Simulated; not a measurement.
# Run report: ScF$_{3}$, single-point calculation

The run: single-point calculation of ScF$_{3}$ (Pm-3m, 4 atoms in the cell). Method and program: DFT r2SCAN, scalar-relativistic, plane waves, PAW, no spin polarisation.

The structure derives from an entry of the Crystallography Open Database.

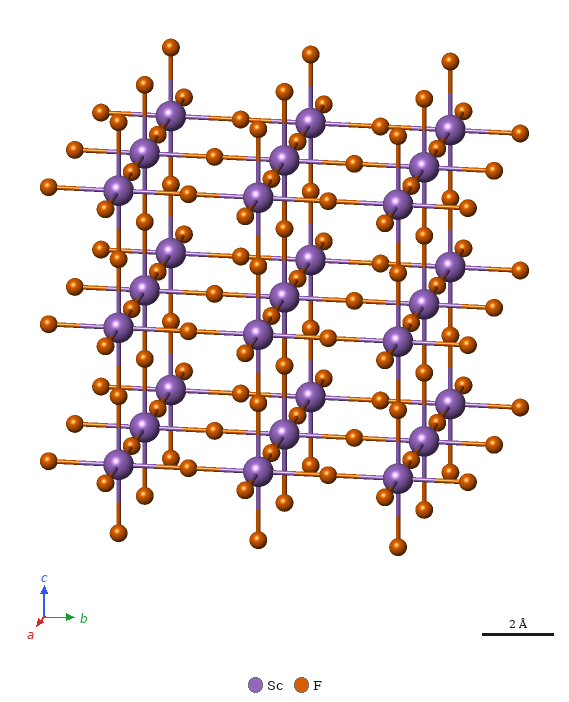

Figure 1. The input geometry (ball-and-stick view of the cell of the calculation, repeated 2 × 2 × 2, seen slightly off an axis; bonded neighbours outside the cell are drawn too). Near neighbours in the crystal (not all of them lie inside the picture): Sc has 6 F at 2.01 Å; F has 2 Sc at 2.01 Å.

Summary:

| quantity | value |
| --- | --- |
| outcome | converged |
| space group (tolerance 0.01 Å) | Pm-3m (221) |
| electrons treated | 32 |
| free energy | −4578.1972 eV |
| Fermi energy | 2.724 eV |
| gap on the k-point mesh | 7.06 eV |
| pressure | 1.36 GPa |
| largest force (length of the vector) | under 0.001 eV/Å |
| hardware | 2 threads of Intel Xeon @ 2.50GHz (Skylake/Cascade Lake), 189 GiB of memory available, shared host |
| wall time | 3.9 s (CPU time 5 s) |
| peak memory | 0.44 GiB |

Input:
```yaml
crystal:
  lattice:
    - [4.01245, 0.0, 0.0]
    - [0.0, 4.01245, 0.0]
    - [0.0, 0.0, 4.01245]
  atoms:
    - { symbol: Sc, position: [0.0, 0.0, 0.0] }
    - { symbol: F, position: [0.5, 0.0, 0.0] }
    - { symbol: F, position: [0.0, 0.5, 0.0] }
    - { symbol: F, position: [0.0, 0.0, 0.5] }
basis:
  ecutwfc: 500
kpoints:
  mp_grid: { grid: [4, 4, 4] }
hamiltonian:
  xc: r2scan
scf:
  occupations: { method: gaussian, width: 0.1 }
output:
  forces: true
  stress: true
  eigenvalues: true
```

Launch command:
```bash
dft run input.yaml --threads 2 --pin off --max-ram 5120MiB --backend cpu --events-out ev --progress --plain --runs-dir out
```

What the program printed:
```
Engine: dft, x86_64-unknown-linux-gnu
Pseudopotentials: kind: paw
Pseudopotential: Sc, paw, valence charge 11, recommended cutoff 500 eV (meta_gga), Sc.paw
Pseudopotential: F, paw, valence charge 7, recommended cutoff 500 eV (meta_gga), F.paw
Functional definition: r2SCAN
  parameter k0 = 0.174
  parameter k1 = 0.065
  parameter a1 = 4.9479
  exchange = r2scan_x(k0 = k0, k1 = k1, a1 = a1)
  correlation = r2scan_c
Crystal: 4 atoms, lattice volume = 64.599 Å³
Basis set: ecut = 500 eV, 1647 PW (Γ), exchange–correlation on 120×120×120 points (64 copies of the dense FFT grid, shifted against one another)
Bands: 20, of which v1, the nominal top of the filled ones, is band 16 counted from 1 (15 counted from 0)
Symmetry: 48 space group operations
Space group: Pm-3m (ITA 221), of the structure as read, at distance tolerance 4.0e-5 Å
k-points: 10 of 64
Non-local potential: Sc, projectors of the file, l = 0: 3, l = 1: 2, l = 2: 3, l = 3: 1
Non-local potential: F, projectors of the file, l = 0: 2, l = 1: 2, l = 2: 1
PAW form: soft (Blöchl's): semilocal exchange-correlation on the pseudo side does not see the compensation charge
PAW frozen core: Sc, regenerated for the run's functional (the file was generated under x = pbe(κ = 0.804, μ = 0.2195149727645171), c = pbe(β = 0.06672455060314922))
PAW frozen core: F, regenerated for the run's functional (the file was generated under x = pbe(κ = 0.804, μ = 0.2195149727645171), c = pbe(β = 0.06672455060314922))
PAW one-centre angular grid: Sc, 590 points (default); XC on 160 Gauss nodes
PAW one-centre angular grid: F, 302 points (default); XC on 160 Gauss nodes
Initial density: superposition of atomic densities (neutral atoms: chi_scale 0, normalization atom), corrected by the library's trained network
Initial wavefunctions: pseudopotential atomic-orbital guess
Functional: x = r2scan, c = r2scan; τ floored in thin density (d = 2e-4 eV/Å³)
SCF iter   1: F=—  HF=-4578.157384 eV  |F-HF|=—  |Δ(HF+E_count)|=         —  Δρ=1.31e-2  dr2=1.10e-1  dr2_τ=1.21e-1  ethr=1.77e-3  ⟨swp⟩=5.4  Hψ=851  notcnv=0
preconditioner: auto → Resta (q_TF=auto, 2.427 Å⁻¹)  ε∞=2.8  [insulator: Δε(μ)=7.585 eV  Ē_g=18.726 eV  σ=0.100 eV  W_gap=1.00  n_scr=18 (ndim 8)  ℏωp=25.3 eV  f_vac=0.293  D(μ)=0.00/eV (n_scr^D=0)  ε∞_Penn≈2.8]
SCF iter   2: F=—  HF=-4578.198128 eV  |F-HF|=—  |Δ(HF+E_count)|=   4.07e-2  Δρ=5.31e-3  dr2=6.10e-3  dr2_τ=2.67e-3  ethr=3.44e-4  ⟨swp⟩=2.1  Hψ=436  notcnv=0
SCF iter   3: F=—  HF=-4578.197413 eV  |F-HF|=—  |Δ(HF+E_count)|=   7.16e-4  Δρ=2.04e-3  dr2=1.45e-3  dr2_τ=2.35e-4  ethr=1.91e-5  ⟨swp⟩=2.9  Hψ=373  notcnv=0
SCF iter   4: F=—  HF=-4578.197216 eV  |F-HF|=—  |Δ(HF+E_count)|=   1.97e-4  Δρ=3.41e-4  dr2=3.09e-5  dr2_τ=1.04e-5  ethr=4.52e-6  ⟨swp⟩=2.4  Hψ=292  notcnv=0
SCF iter   5: F=—  HF=-4578.197232 eV  |F-HF|=—  |Δ(HF+E_count)|=   1.64e-5  Δρ=3.91e-5  dr2=8.07e-7  dr2_τ=1.41e-7  ethr=9.64e-8  ⟨swp⟩=2.1  Hψ=319  notcnv=0
SCF iter   6: F=-4578.197235 eV  HF=-4578.197235 eV  |F-HF|=1.78e-7  |Δ(HF+E_count)|=   2.12e-6  Δρ=9.16e-6  dr2=5.74e-8  dr2_τ=4.59e-9  ethr=3.13e-10  ⟨swp⟩=5.3  Hψ=897  notcnv=0
SCF 1 converged in 6 iterations: F = -4578.197235 eV  dr2 = 5.74e-8
  greatest PAW one-centre occupation: 0.998 electrons in one spin orbital (limit 2), on the Sc atom at site 0 (counted from 0), in its partial waves of l = 0
```

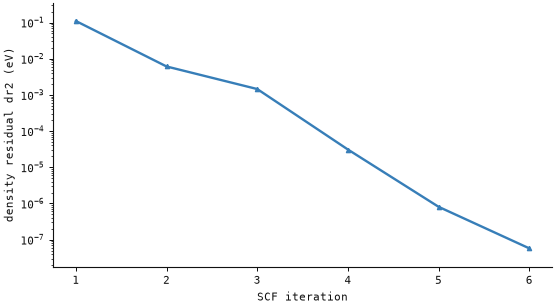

Figure 2. Convergence of the self-consistent field: density residual dr2 against the SCF iteration. The residual falls at every step.

```
SCF converged after 6 iterations
Free energy (F): -4578.197235 eV
Harris-Foulkes:  -4578.197235 eV  (|F-HF|=1.78e-7)
Internal energy: -4578.197235 eV  (E = F + TS)
E sigma→0 (E₀):  -4578.197235 eV
Fermi energy:    2.723610 eV
--- Per-component energies (eV) ---
  E_band       = -421.854323
  E_kinetic    = 887.380607
  E_local      = -3374.514260  (includes V_loc(G=0)·N_el)
  E_nonlocal   = 293.819273
  E_hartree    = 1277.984226
  E_xc         = -339.917122
  E_vxc        = -493.586604  (∫ρ·V_xc dr)
  E_paw        = -1571.354429  (= ΣΔE_a)
  E_vpaw       = -326.502327  (= ΣTr[D̂ρ^β])
  E_aug_tail   = 0.003075  (compensation charges beyond the density's cutoff)
  E_vtau       = 35.581029  (kinetic-family band-sum trace: ∫τ·v_τ [+ j·A + Jᵃ·Aᵃ] dr)
  E_ewald      = -1751.265938
  E_core_change = -0.332666  (= ΣΔE_core)
  E_smearing   = -0.000000  (= −TS)
  E_closure    = -0.000000  (closes the sum)
  Σ components = -4578.197235   (vs F -4578.197235, Δ=0.00e0)
--- Forces (eV/Å), atoms counted from 1 ---
  atom   1  Sc    -0.00000000     0.00000000     0.00000000
  atom   2  F     -0.00000000    -0.00000000     0.00000000
  atom   3  F      0.00000000    -0.00000000     0.00000000
  atom   4  F      0.00000000    -0.00000000     0.00000000
  max |Σ_I F_I| component: 2.52e-29 eV/Å
--- Stress (GPa, compression-positive) ---
        1.363120      -0.000000       0.000000
        0.000000       1.363120       0.000000
       -0.000000       0.000000       1.363120
  P = ⅓ Tr σ = 1.3631 GPa (13.631 kbar)
--- Band table (eV; the first three rows and the last of 10) ---
  k-point 0: bands = ["-48.3818", "-26.0516", "-26.0516", "-26.0516", "-21.9883", "-21.7392", "-21.7392", "-2.5058", "-2.5058", "-2.5058", "-1.3866", "-1.3866", "-1.3866", "-1.3266", "-1.3266", "-1.3266", "6.2512", "6.2512", "6.2512", "7.8258"]
  k-point 1: bands = ["-48.3794", "-26.3272", "-26.0495", "-26.0495", "-21.9142", "-21.7368", "-21.3224", "-3.0998", "-2.4327", "-2.4327", "-1.7851", "-1.6168", "-1.6168", "-1.4450", "-1.3436", "-1.3436", "6.2704", "6.6816", "6.6816", "7.9559"]
  k-point 2: bands = ["-48.3770", "-26.5620", "-26.0473", "-26.0473", "-21.8997", "-21.7345", "-20.8745", "-3.8072", "-2.2917", "-2.2917", "-2.0162", "-1.9215", "-1.9215", "-1.5025", "-1.3406", "-1.3406", "6.2897", "7.1138", "7.1138", "7.9684"]
  k-point 9: bands = ["-48.3672", "-26.5511", "-26.5511", "-26.5511", "-20.8662", "-20.8662", "-20.8662", "-3.8316", "-3.7624", "-3.7624", "-3.0132", "-3.0132", "-3.0132", "-0.8045", "-0.8045", "-0.8045", "7.8184", "7.8184", "7.8184", "10.7762"]
```

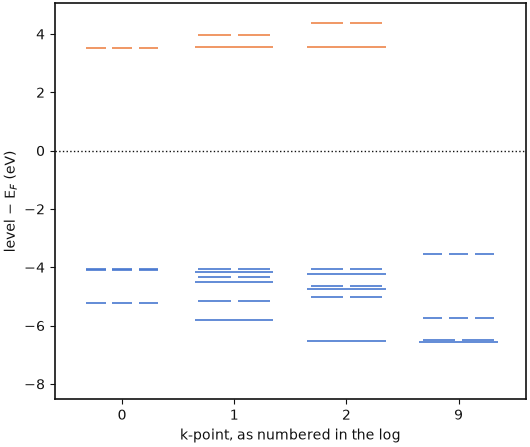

Figure 3. Kohn–Sham levels near the Fermi level (dotted) at the few k-points that the log prints; levels within 0.02 eV of each other stand side by side. Among these points the highest filled and lowest empty levels are 7.06 eV apart, which is the gap on the mesh.
